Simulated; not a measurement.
# MoHS2: the cost of one run

Program: an electronic-structure code. Level of theory: DFT PBE+D3(BJ), scalar-relativistic, plane waves, PAW. These are calculated values, not measurements.

The COD entry's cell or inner coordinates are ideal or old and differ from later refinements, so a difference from it is no clean test against experiment.

7 further runs of the same task are left out: 1 that didn't finish, 6 set aside as unsound or not needed.

**1. The structure to begin with**

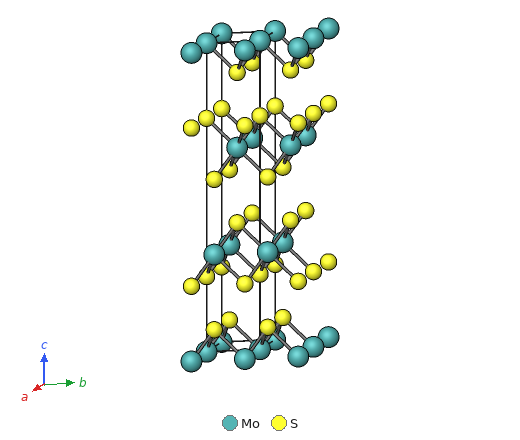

Start, viewed slightly off an axis; molybdenum teal, sulfur yellow. 2×2×1 cells are drawn. Atoms on the faces are drawn again on the opposite ones. The cell drawn here is the conventional one.

Coordinates:

```
Mo S
1.0
     1.56712    0.90477    5.95499
    -1.56712    0.90477    5.95499
     0.00000   -1.80955    5.95499
Mo S
1 2
Direct
  0.00000 0.00000 0.00000
  0.75637 0.75637 0.75637
  0.24363 0.24363 0.24363
```

This cell was relaxed beforehand with the same method: volume 16.89 Å³/atom, gap on the mesh none (metal).

**3. The grid**

Atoms count from 1 in the order of the input.

H is moved over the surface cell; relaxed at each place: the height of the adsorbate's atoms; substrate rigid; the origin of the map has the adsorbate above S3.

- position of H4 along the first surface vector, from above S3: 6 values from 0.000 to 0.833, periodic
- position of H4 along the second surface vector, from above S3: 6 values from 0.000 to 0.833, periodic

Relaxed at each point: the height of the adsorbate's atoms; substrate rigid. Points are written as (first, second).

The two vectors of the plane (Å): (3.135, 0.000, 0.000); (-1.567, 2.715, 0.000).

(The set-up runs are not shown.)

**4. Point (0/6, 0/6) of the map's two axes**

Input file input.yaml:

```yaml
crystal:
  lattice:
    - [3.1346592718, 0.0, 0.0]
    - [-1.5673296359, 2.7146945616, 0.0]
    - [0.0, 0.0, 18.7187882837]
  atoms:
    - { symbol: S, position: [0.0, 0.0, 0.2136890454] }
    - { symbol: Mo, position: [0.6666666667, 0.3333333333, 0.2996665199] }
    - { symbol: S, position: [0.3333333333, 0.6666666667, 0.3856439944] }
    - { symbol: H, position: [0.3333333333, 0.6666666667, 0.4582982698], spin: 1.0 }
basis:
  ecutwfc: 420
kpoints:
  mp_grid: { grid: [9, 9, 1] }
hamiltonian:
  xc: pbe
  pseudopotentials: { kind: paw, paw: { folder: soft_1 } }
  dispersion: d3bj
scf:
  occupations: { method: gaussian, width: 0.1 }
output:
  forces: true
  eigenvalues: true
  populations: true
magnetization:
  spin_polarized: true
relax:
  adjacent_minimum: "off"
  f_tol: 0.025
  max_steps: 16
  constraints: [{ sites: [0, 1, 2] }, { sites: [3], fix: xy }]
efield:
  axis: 3
  dipole_correction: true
  ramp_width: 0.04
```

Started as:

```
> dft run input.yaml --threads 1 --pin off --max-ram 3072MiB --backend cpu --events-out ev --progress --plain --runs-dir out
```

What time and memory should one allow on 1 thread of Intel Xeon 6975P-C (Granite Rapids), shared host?

About 18 s, with a peak of 0.45 GiB.
